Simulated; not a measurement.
## CdS (P6_3mc):I_S, thermodynamic levels from a 72-atom cell

Wanted: the transition levels of a substitutional impurity in CdS (P6_3mc), from a cell of 72 host atoms with 1 S taken out and 1 I put in.

Program: an electronic-structure code. Level of theory: place-levels on r2SCAN runs: charge-transition levels and formation energies with image-charge correction and potential alignment at the atomic sites; PAW set soft_1. Results are calculated unless marked as measured.

### 1. Starting point

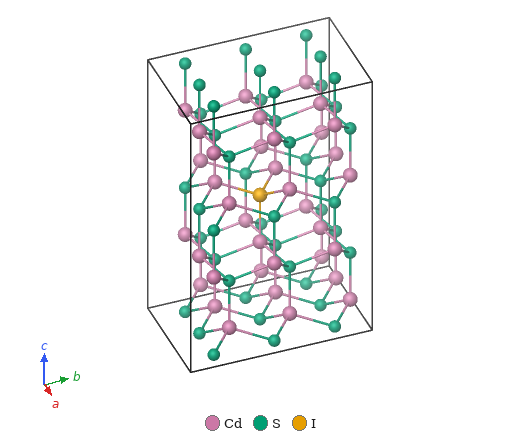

The cell as given, slightly off an axis (cadmium pink, sulfur teal, iodine orange). Some periodic images of atoms are drawn too.

The cell holds 72 atoms: 36 Cd, 35 S and 1 I. Its edges and angles: a = 12.492 Å, b = 12.492 Å, c = 13.535 Å, α = 90.0°, β = 90.0°, γ = 120.0°. It derives from CdS (space group P6_3mc). Nearest the centre at fractional (0.556, 0.444, 0.438): I35 at 0.00 Å, Cd30 at 2.54 Å, Cd62 at 2.54 Å, Cd38 at 2.54 Å, Cd33 at 2.55 Å, S32 at 4.15 Å, S28 at 4.15 Å, S64 at 4.15 Å.

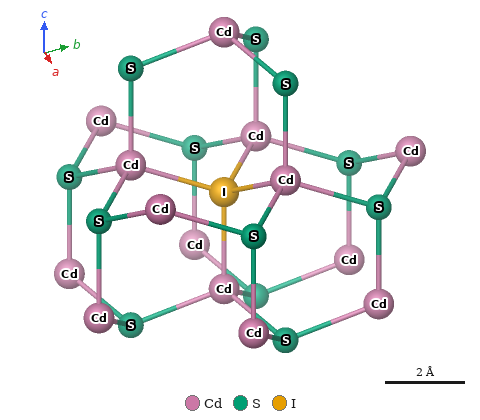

The atoms within 5 Å of the centre.

Structure file:

```xyz
72
Lattice="12.4917 0.0000 0.0000 -6.2458 10.8181 0.0000 0.0000 0.0000 13.5350" Properties=species:S:1:pos:R:3 pbc="T T T"
Cd    2.0819    1.2020    3.3845
Cd    0.0000    2.4040    0.0007
S     2.0819    1.2020    5.9344
S     0.0000    2.4040    2.5506
Cd    2.0819    1.2020   10.1520
Cd    0.0000    2.4040    6.7682
S     2.0819    1.2020   12.7019
S     0.0000    2.4040    9.3181
Cd    0.0000    4.8080    3.3845
Cd   -2.0819    6.0101    0.0007
S     0.0000    4.8080    5.9344
S    -2.0819    6.0101    2.5506
Cd    0.0000    4.8080   10.1520
Cd   -2.0819    6.0101    6.7682
S     0.0000    4.8080   12.7019
S    -2.0819    6.0101    9.3181
Cd   -2.0819    8.4141    3.3845
Cd   -4.1639    9.6161    0.0007
S    -2.0819    8.4141    5.9344
S    -4.1639    9.6161    2.5506
Cd   -2.0819    8.4141   10.1520
Cd   -4.1639    9.6161    6.7682
S    -2.0819    8.4141   12.7019
S    -4.1639    9.6161    9.3181
Cd    6.2458    1.2020    3.3845
Cd    4.1639    2.4040    0.0007
S     6.2458    1.2020    5.9344
S     4.1639    2.4040    2.5506
Cd    6.2458    1.2020   10.1520
Cd    4.1639    2.4040    6.7682
S     6.2458    1.2020   12.7019
S     4.1639    2.4040    9.3181
Cd    4.1639    4.8080    3.3845
Cd    2.0819    6.0101    0.0007
I     4.1639    4.8080    5.9344
S     2.0819    6.0101    2.5506
Cd    4.1639    4.8080   10.1520
Cd    2.0819    6.0101    6.7682
S     4.1639    4.8080   12.7019
S     2.0819    6.0101    9.3181
Cd    2.0819    8.4141    3.3845
Cd    0.0000    9.6161    0.0007
S     2.0819    8.4141    5.9344
S     0.0000    9.6161    2.5506
Cd    2.0819    8.4141   10.1520
Cd    0.0000    9.6161    6.7682
S     2.0819    8.4141   12.7019
S     0.0000    9.6161    9.3181
Cd   10.4097    1.2020    3.3845
Cd    8.3278    2.4040    0.0007
S    10.4097    1.2020    5.9344
S     8.3278    2.4040    2.5506
Cd   10.4097    1.2020   10.1520
Cd    8.3278    2.4040    6.7682
S    10.4097    1.2020   12.7019
S     8.3278    2.4040    9.3181
Cd    8.3278    4.8080    3.3845
Cd    6.2458    6.0101    0.0007
S     8.3278    4.8080    5.9344
S     6.2458    6.0101    2.5506
Cd    8.3278    4.8080   10.1520
Cd    6.2458    6.0101    6.7682
S     8.3278    4.8080   12.7019
S     6.2458    6.0101    9.3181
Cd    6.2458    8.4141    3.3845
Cd    4.1639    9.6161    0.0007
S     6.2458    8.4141    5.9344
S     4.1639    9.6161    2.5506
Cd    6.2458    8.4141   10.1520
Cd    4.1639    9.6161    6.7682
S     6.2458    8.4141   12.7019
S     4.1639    9.6161    9.3181
```

The host's dielectric constants go in as inputs: (6.29, 6.29, 6.38) for the electrons alone, (9.82, 9.82, 10.49) with the ions, computed on the host (DFPT, PBEsol, on the r2SCAN cell), and a cell off the functional's own equilibrium shifts the ionic part.

The cell's shortest repeat is 12.5 Å.

### 2. The runs of each charge state

A transition level is the Fermi level at which two charge states cost the same, so each charge needs its own total energy, at its own relaxed structure.

Random displacements of about 0.05 Å break the site symmetry at the start, so that the relaxation can reach a distorted minimum if there is one. Forces are taken at one point at (¼, ¼, ¼). The cell holds 1 electron more than the neutral one, with a uniform background that keeps it neutral on the whole.

The sampling was tested on the host first: at the k-points planned (1x1x1 shifted 0.25 0.25 0.25) its energy lies -0.011 eV an atom from the dense-mesh value, under the bound of 0.02 eV set for this test; that bounds the host's error, not the defect's.

One state's input; the others differ in charge, spin, start and seed, and in occupations where the table says so.

The input, qm1.relax/input.yaml:

```yaml
crystal:
  lattice:
    - [4.16389271, -3.0e-08, 0.0]
    - [-2.08194633, 3.60603688, 0.0]
    - [0.0, 0.0, 6.76750797]
  atoms:
    - { symbol: Cd, position: [0.66666667, 0.33333333, 0.50010522] }
    - { symbol: Cd, position: [0.33333333, 0.66666667, 0.00010522] }
    - { symbol: S, position: [0.66666667, 0.33333333, 0.87689478] }
    - { symbol: S, position: [0.33333333, 0.66666667, 0.37689478] }
  supercell: [3, 3, 2]
  defects: [{ substitution: { at: 34, symbol: I } }]
total_charge: -1
basis:
  ecutwfc: 500
  xc_grid: 2
hamiltonian:
  xc: r2scan
  pseudopotentials: { kind: paw, paw: { folder: soft_1 } }
kpoints:
  mp_grid: { grid: [1, 1, 1], shift: [0.25, 0.25, 0.25] }
scf:
  occupations: { method: fixed }
  max_iter: 60
output:
  forces: true
  charged_corrections: { epsilon: [6.29, 6.29, 6.38], static_epsilon: [9.82, 9.82, 10.49] }
relax:
  f_tol: 0.02
  max_steps: 80
  random_displacement: { amplitude: 0.05, seed: 8709 }
checkpoint:
  write: "../qm1.relax.run"
  compress: false
  write_wavefunctions: true
  write_every: 100000
```

Started as:

```
dft run input.yaml --threads 32 --pin off --max-ram 56524MiB --backend cuda --events-out ev --progress --plain --runs-dir out --max-vram 78GiB
```

The relaxed structure is kept and the sampling changed to a 2×2×2 shifted mesh.

The run of this state that the levels use, under r2SCAN:

The input, qm1.point/input.yaml:

```yaml
crystal:
  checkpoint: "../qm1.relax.run"
  host: checkpoint
total_charge: -1
basis:
  ecutwfc: 500
  xc_grid: 2
hamiltonian:
  xc: r2scan
  pseudopotentials: { kind: paw, paw: { folder: soft_1 } }
kpoints:
  mp_grid: { grid: [2, 2, 2], shift: [0.5, 0.5, 0.5] }
scf:
  occupations: { method: fermi_dirac, width: 0.01 }
  max_iter: 60
output:
  forces: true
  eigenvalues: true
  charged_corrections:
    epsilon: [6.29, 6.29, 6.38]
    static_epsilon: [9.82, 9.82, 10.49]
    defect_position: [0.555556, 0.444444, 0.438447]
  eigenstates: { localisation: true }
  populations: true
  band_densities: [{ bands: [v1, v1] }, { bands: [c1, c1] }]
  write_density: true
  write_potential: true
  volumetric_format: npy
checkpoint:
  read: "../qm1.relax.run"
  write: "../qm1.point.run"
  compress: false
  write_wavefunctions: false
  write_every: 100000
```

Relaxations under r2SCAN at one point at (¼, ¼, ¼); times on 1 × NVIDIA GB200 with 32 threads of Arm Neoverse V2, shared host:

```
charge  moment (μB)  occupations    outcome  steps  largest displacement against the far atoms (Å)  time
    −1            0        fixed  converged      8                                            0.49  12 s
     0            1        fixed  converged      8                                            0.49  19 s
    +1            0        fixed  converged      6                                            0.49  10 s
    −1            2        fixed  converged     13                                            1.21  28 s
```

Single points under r2SCAN at a 2×2×2 shifted mesh; times on 1 × NVIDIA GB200 with 32 threads of Arm Neoverse V2, shared host:

```
charge  moment (μB)  occupations    outcome   time
    −1            0  fermi-dirac  converged  7.4 s
     0            1  fermi-dirac  converged   21 s
    +1            0  fermi-dirac  converged  7.5 s
    −1            2  fermi-dirac  converged   17 s
```

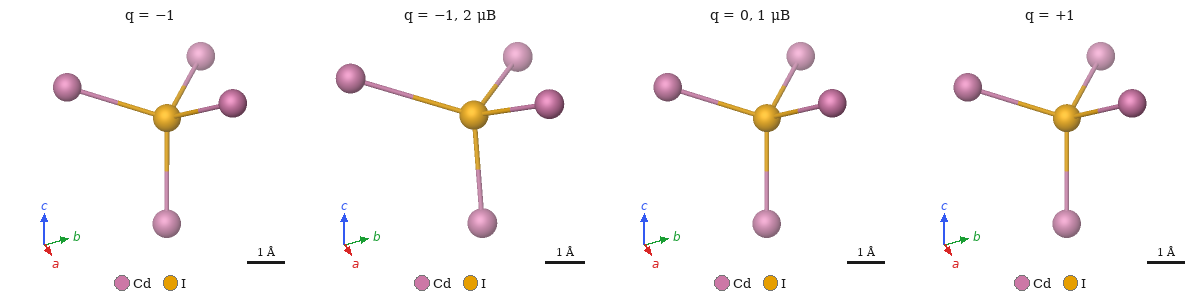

The structures near the centre after relaxation with r2SCAN, by charge.

Distances (Å) from I35 to the nearest atoms after relaxation with r2SCAN:

```
charge  moment (μB)       1.       2.       3.       4.      5.      6.
    −1            0  Cd 2.96  Cd 2.97  Cd 2.97  Cd 3.01  S 4.18  S 4.19
    −1            2  Cd 2.92  Cd 2.93  Cd 2.96  Cd 3.49  S 3.99  S 4.02
     0            1  Cd 2.95  Cd 2.95  Cd 2.96  Cd 3.01  S 4.19  S 4.19
    +1            0  Cd 2.94  Cd 2.94  Cd 2.96  Cd 3.00  S 4.19  S 4.19
```

### 3. Placing the levels, r2SCAN

A charged cell interacts with its images and the background, and its potential has another zero than the host's. place-levels removes the first by a point-charge model, screened by the static dielectric constant since the ions have relaxed around the charge, and the second by comparing potentials at atoms far from the defect.

The host is a run of the defect-free crystal in the same cutoffs, grids and k-points, so that basis and sampling errors cancel in part in the differences. The host is run in a cell of 4 atoms on a matching mesh. Its band edges are searched through the zone by a band path, so the gap is smaller than, or equal to, that on the mesh. Chemical potentials are energies per atom of S (S12 rings, Pnnm, not the stable S8 form) and I (solid I2 (Cmce)), run with the same functional and cutoff.

The input, levels.point.yaml:

```yaml
host:
  run: host.point.run
states: [qm1.point.run, q0_M1.point.run, qp1.point.run, qm1_M2.point.run]
geometry_from:
  qm1.point.run: qm1.relax.run
  q0_M1.point.run: q0_M1.relax.run
  qp1.point.run: qp1.relax.run
  qm1_M2.point.run: qm1_M2.relax.run
  host.point.run: host.relax.run
chemical_potentials:
  S:
    energy: -905.804739
    dataset: "<sha256 of the dataset>"
  I:
    energy: -7528.116164
    dataset: "<sha256 of the dataset>"
epsilon: [6.29, 6.29, 6.38]
static_epsilon: [9.82, 9.82, 10.49]
vertical:
  - { from: qm1.point.run, to: qm1.point_neutral.run }
  - { from: qp1.point.run, to: qp1.point_neutral.run }
  - { from: qm1_M2.point.run, to: qm1_M2.point_neutral.run }
```

Started as:

```
dft place-levels levels.point.yaml -- --threads 32 --pin off --max-ram 56524MiB
```

Numbers of over 12 decimals in the logs are rounded to 6 here.

The log of the run:

```text
[... repeated set-up lines and file paths are left out, and long positions are rounded to six places ...]
(+1/0) 1.642 eV above the valence edge (+2.309 eV without the band-filling correction), in the conduction band
(0/-1) 1.642 eV above the valence edge (+2.509 eV without the band-filling correction), in the conduction band
formation energy of charge +1: -0.479 eV with the Fermi level at the valence edge
formation energy of charge 0: +1.162 eV with the Fermi level at the valence edge
formation energy of charge -1: +2.805 eV with the Fermi level at the valence edge
vertical -1 to 0: no energy, since no alignment is typed
  the change from vertical[0].from (qm1.point.run) to vertical[0].to (qm1.point_neutral.run): by its potential at epsilon [6.29, 6.29, 6.38] it stands at 0.174 0.790 0.537, with an rms radius of about 9.1 Å (5.1 5.0 5.6 Å across the planes of the cell's [...]
vertical +1 to 0: no energy, since no alignment is typed
  the change from vertical[1].from (qp1.point.run) to vertical[1].to (qp1.point_neutral.run): by its potential at epsilon [6.29, 6.29, 6.38] it stands at 0.206 0.796 0.521, with an rms radius of about 9.2 Å (5.1 5.2 5.6 Å across the planes of the cell's [...]
vertical -1 to 0: no energy, since no alignment is typed
  the change from vertical[2].from (qm1_M2.point.run) to vertical[2].to (qm1_M2.point_neutral.run): by its potential at epsilon [6.29, 6.29, 6.38] it stands at 0.361 0.041 0.525, with an rms radius of about 6.3 Å (3.5 3.4 4.0 Å across the planes of the cell's [...]
  edges by r2scan, gap 1.628 eV; the host is sampled to repeats of 24.98 Å
  the defect's cells are sampled to repeats of 24.98 Å, like sampling
  charge +1: -336953.4284 eV with its correction of +0.284 eV, at epsilon [9.82, 9.82, 10.49], aligned at sites: +0.1166 eV, mean over 33 atomic sites at or beyond 6.25 Å from the defect at [0.5556, 0.4444, 0.4384], with +0.000281 for the charge's moments and [...]
  charge 0: +0.000 eV for its dipole among its images, +0.001 omitted
  charge -1: -336935.9903 eV with its correction of -0.084 eV, at epsilon [9.82, 9.82, 10.49], aligned at sites: +0.2513 eV, mean over 33 atomic sites at or beyond 6.25 Å from the defect at [0.5556, 0.4444, 0.4384], with +0.000645 for the charge's moments and [...]
  charge -1: states[3] (qm1_M2.point.run) stands 0.683 eV higher, with a moment of 2.00 μB against 0.00
[...]
of vertical[0].from (qm1.point.run): its displacements don't fall off away from the defect: farther atoms stand 0.023 Å off the host's places. [...]
  of vertical[0].to (qm1.point_neutral.run): its displacements don't fall off away from the defect: farther atoms stand 0.023 Å off the host's places. [...]
  of vertical[1].from (qp1.point.run): its displacements don't fall off away from the defect: farther atoms stand 0.024 Å off the host's places. [...]
  of vertical[1].to (qp1.point_neutral.run): its displacements don't fall off away from the defect: farther atoms stand 0.024 Å off the host's places. [...]
  of vertical[2].from (qm1_M2.point.run): its displacements don't fall off away from the defect: farther atoms stand 0.027 Å off the host's places. [...]
  of vertical[2].to (qm1_M2.point_neutral.run): its displacements don't fall off away from the defect: farther atoms stand 0.027 Å off the host's places. [...]
```

It took 0.42 s on 32 threads of Arm Neoverse V2, shared host.

[end of part 1 of 2]

[Logs are printed without paths, hosts, clocks, repeated set-up lines and the standing remarks that a program may print on its own settings, such as how far it seeks lower states.]

[Hosts, paths, dates, database ids (printed as entryN), source tags and the programs' standing remarks are cut or masked in the printed files.]

[Where a table of states has a column of steps, it counts the stored structures, which are thinned; the runs took as many ionic steps or more.]

[A defect's name tells the site on which it was built; relaxed atoms can leave that site.]

[For some hosts the program warned that the k-mesh of the response run may be too coarse for force constants and the static dielectric constant; such warnings are not shown here.]
